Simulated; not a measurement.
# The substitutional impurity Se_N in Al3GaN4 (Pm) at charge 0, part 2 of 2

One charge state (0) of a substitutional impurity in Al3GaN4 (Pm), run in a cell of 32 host atoms with 1 N taken out and 1 Se put in.

Plane-wave PAW DFT, r2SCAN; relaxation and single points of a defect supercell.

So far: Starting point; Geometry, r2SCAN.

### Step 2. Geometry, r2SCAN (continued)

Level of this step: plane-wave PAW DFT, r2SCAN; relaxation of all atoms of a defect supercell; PAW set soft_1.

Step by step:

```
step  energy less that of the first step (eV)  largest force component (eV/Å)
   1                                   0.0000                         15.0750
   2                                  -7.5634                          5.4044
   3                                 -10.6545                          2.3283
   4                                 -11.5692                          0.8015
   5                                 -11.6630                          0.2456
   6                                 -11.6700                          0.1817
   7                                 -11.6734                          0.0699
   8                                 -11.6743                          0.0083
   9                                 -11.6743                          0.0083
```

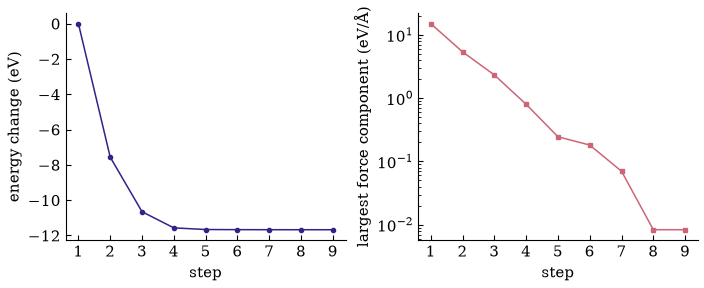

Energy and largest force along the relaxation.

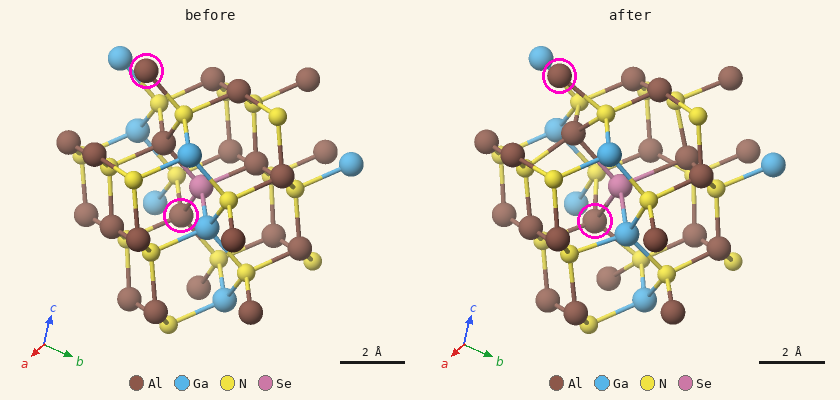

Before and after: the atoms that start within 5 Å of the centre. Al1, which moves most, is ringed if it is among them.

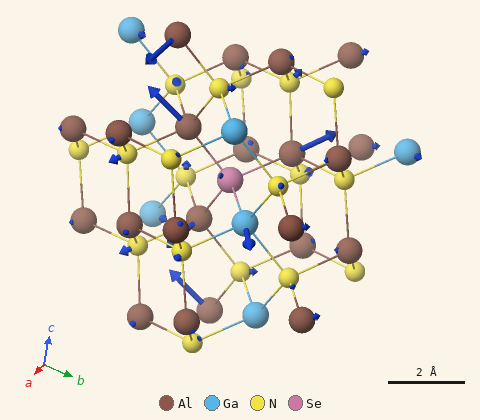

Displacements in the relaxation from the typed sites near the centre, exaggerated, the mean shift taken out; the longest in the cell stands for 0.43 Å.

The atoms that moved most (Å, from the sites as typed, ahead of the random displacement, the mean shift of all atoms taken out):

```
atom      dx      dy      dz  length
 Al1  -0.180  -0.327  -0.221   0.434
 Al3  -0.180   0.327  -0.221   0.434
Al12   0.397   0.000  -0.014   0.397
Ga16  -0.123   0.000   0.278   0.303
 N23  -0.122  -0.002   0.001   0.122
 N21  -0.122   0.002   0.001   0.122
 N22   0.088  -0.032  -0.019   0.096
 N24   0.088   0.032  -0.019   0.096
```

The relaxed structure:

```xyz
32
Lattice="-5.0412 3.1249 5.4102 5.0346 -3.1249 5.4103 5.0412 3.1249 -5.4102" Properties=species:S:1:pos:R:3 pbc="T T T"
Al    2.3300    1.2324    0.6783
Al    2.5737   -1.5723    6.3376
Al   -2.7111    1.8869    6.0884
Al    2.5737    1.5670    6.3375
Al    5.0405    1.5869   -0.8841
Al    4.9983   -1.5692    4.4918
Al   -0.0006    1.5326    4.5261
Al    4.9982    1.5638    4.4918
Al   -0.0487   -0.0027    1.8085
Al    5.0647   -0.0027    1.7888
Al   -0.0347    3.1222    1.8154
Al    0.3876   -0.0027    7.1851
Ga    2.4974    3.1223   -1.8148
Ga    2.5157   -0.0026    3.5880
Ga   -2.5096    3.1222    3.6704
Ga    2.3822    3.1223    3.8766
N     0.5750   -0.0026    3.5935
N     5.5845   -0.0027    3.6087
N     0.4888    3.1223    3.6442
N     0.5627   -0.0026    9.0168
N     0.4860    1.5618    0.9001
N     5.7340    1.5273    0.8795
N     0.4859    4.6825    0.9001
N     0.6927    1.5920    6.2897
N     3.1897    1.5987   -0.9322
N     3.1350   -1.5399    4.5785
N    -1.8515    1.5210    4.4779
N     3.1349    1.5348    4.5784
N     3.1958   -0.0027    1.8054
N     8.1636   -0.0027    1.7762
Se    3.1168    3.1222    1.7214
N     3.0789   -0.0027    7.2085
```

The largest force component ends at 0.0083 eV/Å, within the tolerance of 0.02 eV/Å. The energy fell by 11.67 eV, counted from the randomly displaced start.

Neighbours of Se31 at the end:

```
atom  distance (Å)
Ga16         2.277
 Al3         2.297
 Al1         2.298
Al12         2.313
 N25         3.061
 N27         3.061
 N20         3.121
 N29         3.127
Al11         3.153
 N21         3.167
 N23         3.167
 N24         3.178
 N22         3.178
```

### Step 3. Single point

This run also reports how far each state near the gap is spread, and the spin density at the nuclei.

Input file q0_M1.point/input.yaml:

```yaml
crystal:
  checkpoint: "../q0_M1.relax.run"
  host: checkpoint
basis:
  ecutwfc: 500
  xc_grid: 2
hamiltonian:
  xc: r2scan
  pseudopotentials: { kind: paw, paw: { folder: soft_1 } }
kpoints:
  mp_grid: { grid: [2, 2, 2], shift: [0.5, 0.5, 0.5] }
magnetization:
  spin_polarized: true
  initial_magnetization: 1
  spin_locking: { lock_magnetization: hard }
scf:
  occupations: { method: fixed }
  max_iter: 100
output:
  forces: true
  eigenvalues: true
  charged_corrections:
    epsilon: [4.98, 4.78, 4.79]
    static_epsilon: [9.91, 8.59, 8.63]
    defect_position: [0.662926, 0.474628, 0.811702]
  eigenstates: { localisation: true }
  populations: true
  efg: {}
  band_densities: [{ bands: [v1, v1] }, { bands: [c1, c1] }]
  write_density: true
  write_potential: true
  volumetric_format: npy
  elf: true
checkpoint:
  read: "../q0_M1.relax.run"
  write: "../q0_M1.point.run"
  compress: false
  write_wavefunctions: false
  write_every: 100000
```

Command:

```bash
dft run input.yaml --threads 4 --pin off --max-ram 15073MiB --backend cpu --events-out ev --progress --plain --runs-dir out
```

Numbers of over 12 decimals in the logs are rounded to 6 here.

The log of the run:

```text
[...]
crystal.checkpoint: the structure is that of <dir>, a `relax` run, at its step 9: its result, under r2scan at a charge of 0 e; 32 atoms read, 0 with a starting moment; crystal.structure_sha256 for this input is
[...]
Crystal: 32 atoms, lattice volume = 340.692 Å³
Basis set: ecut = 500 eV, 8651 PW (Γ), exchange–correlation on 120×120×120 points (8 copies of the dense FFT grid, shifted against one another)
Bands: 122, of which v1, the nominal top of the filled ones, is band 90 counted from 1 (89 counted from 0)
Symmetry: 1 space group operations
[...]
k-points: 4 of 8 (time reversal used)
[...]
Stability of the state it starts from, as read at its close in the collinear treatment: not read, because the mixer in use, unlike msr1, does not test its closes by its own steps (another_mixer); its run was given moments
Starting moments: Σ|m| = 1 μB on 32 of 32 sites; this step starts from the density that it was given
[...]
SCF iter   1: F=—  HF=-32934.617534 eV  |F-HF|=—  |Δ(HF+E_count)|=         —  Δρ=2.12e-6 (↑2.10e-6 ↓2.12e-6)  dr2=4.98e-8  dr2_τ=2.10e-10  dr2_m=3.84e-12  M=1.000 μB ∫|m|=1.089 μB  β_m=1.20  ethr=8.82e-11  ⟨swp⟩=3.0  Hψ=2377  notcnv=0
[...]
SCF iter   2: F=-32934.617534 eV  HF=-32934.617534 eV  |F-HF|=2.05e-9  |Δ(HF+E_count)|=   2.34e-9  Δρ=1.58e-6 (↑1.58e-6 ↓1.58e-6)  dr2=2.92e-8  dr2_τ=1.24e-10  dr2_m=5.92e-13  M=1.000 μB ∫|m|=1.089 μB  ethr=2.78e-11  ⟨swp⟩=5.5  Hψ=3876  notcnv=0
SCF 1 converged in 2 iterations: F = -32934.617534 eV  dr2 = 2.92e-8
[...]
this state was not tested for a lower state beside it, because the mixer in use, unlike msr1, does not test its closes by its own steps (another_mixer; see scf.mixing.algorithm and scf.lower_state_search)
SCF converged after 2 iterations
Magnetization: 1.0000 μB (90.0000 up, 89.0000 down)
Absolute magnetization: 1.0932 μB (∫|ρ↑−ρ↓|, with the PAW one-centre terms)
[...]
Per-site moments (μB) at R_I (Å): [(0.032555, 0.768058), (0.00026194, 0.761756), (0.032540, 0.768029), [... 29 left out ...]
Free energy (F): -32934.617534 eV
[...]
Internal energy: -32934.617534 eV  (E = F + TS)
E sigma→0 (E₀):  -32934.617534 eV
Fermi energy:    11.742412 (↑ 11.742412, ↓ 8.584270) eV
[...]
--- Forces (eV/Å), atoms counted from 1 ---
  atom   1  Al     0.00146395     0.00830728    -0.00141731
  atom   2  Al     0.00303150    -0.00057065     0.00140821
  atom   3  Al    -0.00064310    -0.00587530    -0.00129139
  [... 8 atoms left out ...]
  atom  12  Al    -0.00016872    -0.00036519    -0.00389507
  [... 3 atoms left out ...]
  atom  16  Ga    -0.00030514     0.00126142    -0.00609130
  [... 3 atoms left out ...]
  atom  20  N      0.00272648    -0.00098927    -0.00001773
  [... 3 atoms left out ...]
  atom  24  N     -0.00457946    -0.00150264     0.00064971
  atom  25  N     -0.00021479    -0.00452694     0.00275800
  [... 1 atom left out ...]
  atom  27  N     -0.00020398     0.00298870     0.00228603
  [... 1 atom left out ...]
  atom  29  N      0.00253958     0.00006982    -0.00716122
  [... 1 atom left out ...]
  atom  31  Se    -0.00310655    -0.00158630     0.00314972
  [... 1 atom left out ...]
  max |Σ_I F_I| component: 3.17e-3 eV/Å
--- PAW observables at the nuclei: V_zz in 10²¹ V/m², potentials from the cell's mean, atoms counted from 1 ---
  atom   1  Al V_zz =    +1.243229   η = 0.3467   by run symmetry: allowed
            electrostatic potential = -1232.602045 V   contact ρ = 10108.689361 e/Å³   contact ρ_s (e/Å³): all electrons +0.988628, valence +0.941357
  [... 2 lines on atoms farther from the defect left out ...]
  atom   3  Al V_zz =    +1.241090   η = 0.3504   by run symmetry: allowed
[...]
atom  12  Al V_zz =    +4.797602   η = 0.0362   by run symmetry: allowed
[...]
atom  16  Ga V_zz =    +8.110296   η = 0.0741   by run symmetry: allowed
[...]
atom  20  N  V_zz =    +1.620874   η = 0.5112   by run symmetry: allowed
[...]
atom  24  N  V_zz =    -1.184546   η = 0.2899   by run symmetry: allowed
[...]
atom  25  N  V_zz =    -1.990423   η = 0.5423   by run symmetry: allowed
[...]
atom  27  N  V_zz =    -1.990707   η = 0.5422   by run symmetry: allowed
[...]
atom  29  N  V_zz =    -2.990777   η = 0.9053   by run symmetry: allowed
[...]
atom  31  Se V_zz =    +8.702000   η = 0.6840   by run symmetry: allowed
[...]
--- Band table (eV; the first three rows and the last of 8) ---
[...]
[... further k-points left out ...]
--- Löwdin populations: 32 sites ---
  site symbol       q [e]    m [muB]
     0     Al      2.1123     0.2188
     1     Al      1.8528     0.0018
     2     Al      2.1123     0.2187
  [... 8 atoms left out ...]
    11     Al      1.9612     0.0079
  [... 3 atoms left out ...]
    15     Ga     12.2769     0.0017
  [... 3 atoms left out ...]
    19      N      6.0132     0.0423
  [... 3 atoms left out ...]
    23      N      6.0737     0.0004
    24      N      5.9693     0.0681
  [... 1 atom left out ...]
    26      N      5.9694     0.0682
  [... 1 atom left out ...]
    28      N      6.0162     0.0805
  [... 1 atom left out ...]
    30     Se     16.1367     0.0078
  [... 1 atom left out ...]
  spilling = 0.005663 (of n_electrons = 179.000000)
--- Band densities, each state counted as filled ---
  window                                       electrons  max residual (eV)  cut levels
  bands: [v1, v1]                    1.000000 + 1.000000             3.0e-5           0
  bands: [c1, c1]                    1.000000 + 1.000000             2.5e-5           0
```

Elapsed: 16 s, on 4 threads of Intel Xeon Platinum 8488C (Sapphire Rapids), shared host; peak memory 1.6 GiB.

From eigenstates.tsv, first k-point; energies on the run's zero. The participation number counts the atoms that a state is spread over, of 32; bands count from 0.

```
spin  band  energy (eV)  occupation  participation  largest share on  share
down    83        7.396        1.00           17.4               N29   0.10
down    84        7.445        1.00           14.2               N30   0.17
down    85        7.540        1.00           15.8               N29   0.13
down    86        7.765        1.00           13.0              Se31   0.19
down    87        7.877        1.00           12.2              Se31   0.21
down    88        8.012        1.00            9.6              Se31   0.24
down    89       13.669        0.00           13.1               Al1   0.15
down    90       14.259        0.00           23.4              Ga16   0.11
down    91       14.294        0.00           24.7              Ga16   0.11
down    92       14.414        0.00           27.0              Se31   0.07
down    93       14.526        0.00           25.9              Ga13   0.07
  up    84        7.413        1.00           13.2               N30   0.19
  up    85        7.502        1.00           15.7               N30   0.13
  up    86        7.743        1.00           13.1              Se31   0.19
  up    87        7.850        1.00           12.0              Se31   0.21
  up    88        7.979        1.00            9.5              Se31   0.25
  up    89       11.733        1.00            8.8               Al1   0.20
  up    90       14.230        0.00           26.2              Ga16   0.08
  up    91       14.259        0.00           20.1              Ga16   0.14
  up    92       14.350        0.00           28.8              Se31   0.06
  up    93       14.463        0.00           25.8              Ga13   0.07
  up    94       14.677        0.00           26.9              Se31   0.07
```

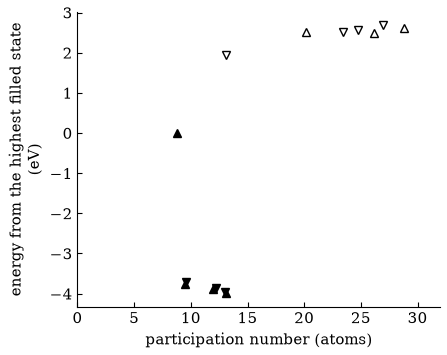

States next to the filling edge at the first k-point: energy against spread. Filled marks are occupied, open marks empty; triangles up and down are the spins.

Under r2SCAN at the first k-point of a 2×2×2 shifted mesh, the highest filled state is spin up, spread over 9 of 32 atoms, and the lowest empty one, 1.94 eV above it, is spin down, spread over 13 of 32 atoms.

Löwdin populations of the atoms near the centre, and their excess over far atoms of the same element, which can also hold differences between inequivalent host sites (the log counts sites from 0):

```
atom  distance from the centre (Å)  electrons  excess
Se31                          0.05     16.137       -
Ga16                          2.25     12.277   0.108
Al12                          2.29      1.961   0.113
 Al3                          2.32      2.112   0.264
 Al1                          2.33      2.112   0.264
 N20                          3.08      6.013   0.000
 N27                          3.10      5.969  -0.043
 N25                          3.10      5.969  -0.043
```

The largest moments in the atoms' spheres: N29 0.06, N27 0.05, N25 0.05, N20 0.04, N23 0.03, N21 0.03 μB.

Contact couplings A = (2/3) μ0 ge μB gN μN ρs / (2S h), for each element's most abundant magnetic isotope:

```
atom  isotope  distance from the centre (Å)  contact spin density (e/Å³)  A (MHz)
 Al1     27Al                          2.33                        0.989    170.8
 Al3     27Al                          2.32                        0.988    170.7
Ga13     69Ga                          3.63                        0.637    101.6
Ga14     69Ga                          3.67                        0.524     83.6
Al11     27Al                          3.17                        0.347     60.0
 N29      14N                          3.12                        0.976     46.7
Ga15     69Ga                          4.73                       -0.292    -46.5
 N27      14N                          3.10                        0.741     35.5
 N25      14N                          3.10                        0.741     35.5
 N21      14N                          3.20                        0.480     23.0
```

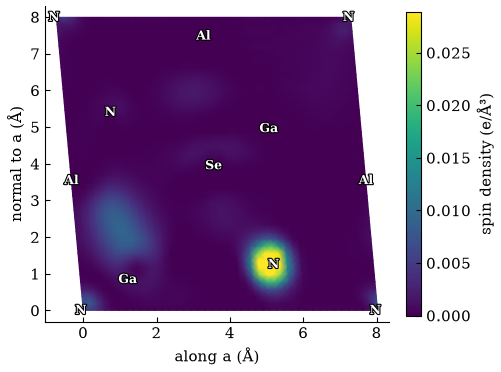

Spin density in the ab plane at fractional z = 0.812, through the centre, with atoms of Al and Ga and N and Se within 0.45 Å of it.

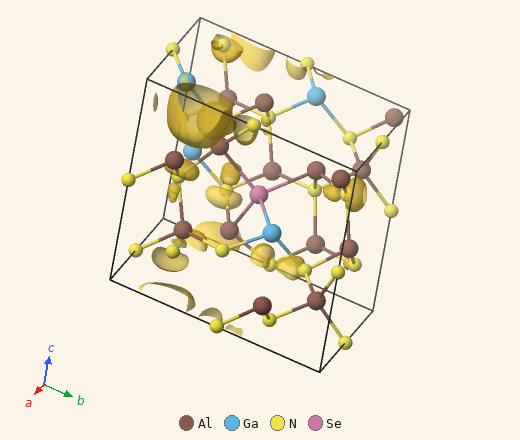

Surface of spin density = 0.015 e/Å³, which holds about 70 % of the integral of its size. Bonds to atoms that aren't drawn are left out.

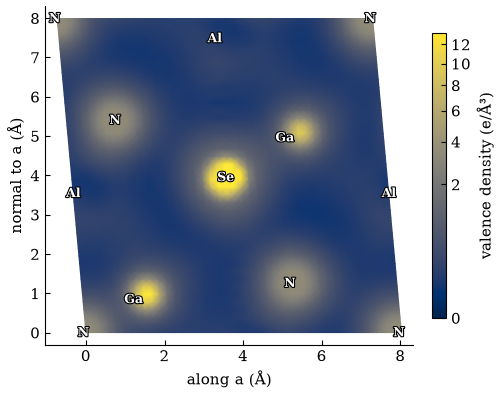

Valence density in the ab plane at fractional z = 0.812, through the centre, with atoms of Al and Ga and N and Se within 0.45 Å of it. It is the smooth field of the valence electrons, not physical close to the nuclei. The colour scale is stretched toward low values.

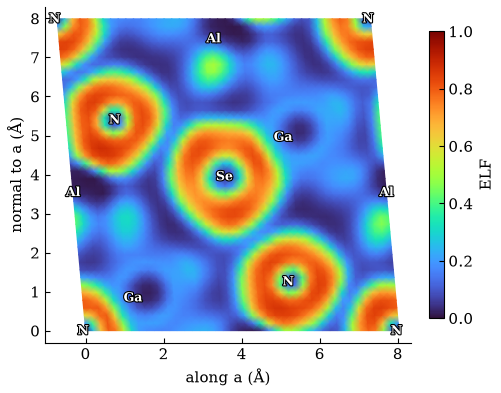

ELF in the ab plane at fractional z = 0.812, through the centre, with atoms of Al and Ga and N and Se within 0.45 Å of it. It is the smooth field of the valence electrons, not physical close to the nuclei.

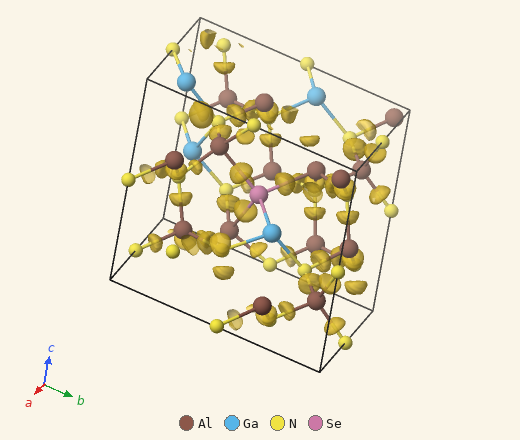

Surface of ELF = 0.85. Bonds to atoms that aren't drawn are left out.

### Step 4. A series in k-mesh

Input file q0_M1.s0/input.yaml:

```yaml
crystal:
  checkpoint: "../q0_M1.relax.run"
  host: checkpoint
basis:
  ecutwfc: 500
  xc_grid: 2
hamiltonian:
  xc: r2scan
  pseudopotentials: { kind: paw, paw: { folder: soft_1 } }
kpoints:
  mp_grid: { grid: [1, 1, 1] }
magnetization:
  spin_polarized: true
  initial_magnetization: 1
  spin_locking: { lock_magnetization: hard }
scf:
  occupations: { method: fermi_dirac, width: 0.01 }
  max_iter: 100
output:
  forces: true
  eigenvalues: true
  charged_corrections:
    epsilon: [4.98, 4.78, 4.79]
    static_epsilon: [9.91, 8.59, 8.63]
    defect_position: [0.662926, 0.474628, 0.811702]
checkpoint:
  read: "../q0_M1.relax.run"
  write: "../q0_M1.s0.run"
  compress: false
  write_wavefunctions: false
  write_every: 100000
```

Single points on the same structure, on Intel Xeon Platinum 8488C (Sapphire Rapids), shared host:

```
            setting  threads  energy less the last (eV)  largest force (eV/Å)  SCF cycles   time  peak memory (GiB)
        1x1x1 Gamma        4                     3.2750                 0.525          12    7 s               0.92
1x1x1 quarter point        4                    -3.0436                 0.351          11  8.5 s                1.2
  1x1x1 zone corner        4                     3.9388                 0.297          11  6.4 s                1.1
        2x2x2 Gamma        4                     0.0957                 0.025           7   18 s                2.1
        3x3x3 Gamma        4                     0.0000                 0.020           8   53 s                2.3
```

From the caveats of place-levels on the r2SCAN run of this state at a 2×2×2 shifted mesh, each cut to its opening words:

- charge 0 (1 μB): its displacements don't fall off away from the defect: farther atoms stand 0.056 Å off the host's places
- charge 0 (1 μB): flagged: stability check not made

### Step 5. Outcome

| Property | Result |
| --- | --- |
| charge | 0 |
| total moment | 1.00 μB, locked in the input |
| energy gained in the first finished relaxation of this state as set up | 11.67 eV, from the randomly displaced start |
| largest displacement from the ideal sites | 0.43 Å |
| neighbours of Se31 | Ga 2.28, Al 2.30, Al 2.30, Al 2.31, N 3.06, N 3.06, N 3.12 Å |
| move of Se31 off its site | 0.04 Å |
| highest filled state at the first k-point | spin up, spread over 9 of 32 atoms |
| lowest empty state at the first k-point | 1.94 eV above it, spin down, spread over 13 of 32 atoms |
| largest contact hyperfine coupling | 171 MHz (27Al, Al1) |

What this shows: At charge 0 the cell relaxes by 11.67 eV from its start (a figure that depends in part on that start) in its first finished relaxation; after the last one (r2SCAN) atoms stand up to 0.43 Å from the ideal sites; at the first k-point the highest filled state is spread over 9 of 32 atoms and the lowest empty one lies 1.94 eV above it. place-levels (r2SCAN) holds charge 0 at 1 μB, and puts (+1/0) at 3.90 eV above the valence top, with a gap of 4.14 eV. The energy fell by 11.674 eV from the randomly displaced start; against the sites as typed, Al1 ends farthest off, by 0.43 Å, once the mean shift is taken out. Limits: the images are only 6.2 Å apart; r2SCAN makes the gap too small and tends to spread out bound carriers.

[Logs are printed without paths, hosts, clocks, repeated set-up lines and the standing remarks that a program may print on its own settings, such as how far it seeks lower states.]

[Hosts, paths, dates, database ids (printed as entryN), source tags and the programs' standing remarks are cut or masked in the printed files.]

[A defect's name tells the site on which it was built; relaxed atoms can leave that site.]

[For some hosts the program warned that the k-mesh of the response run may be too coarse for force constants and the static dielectric constant; such warnings are not shown here.]
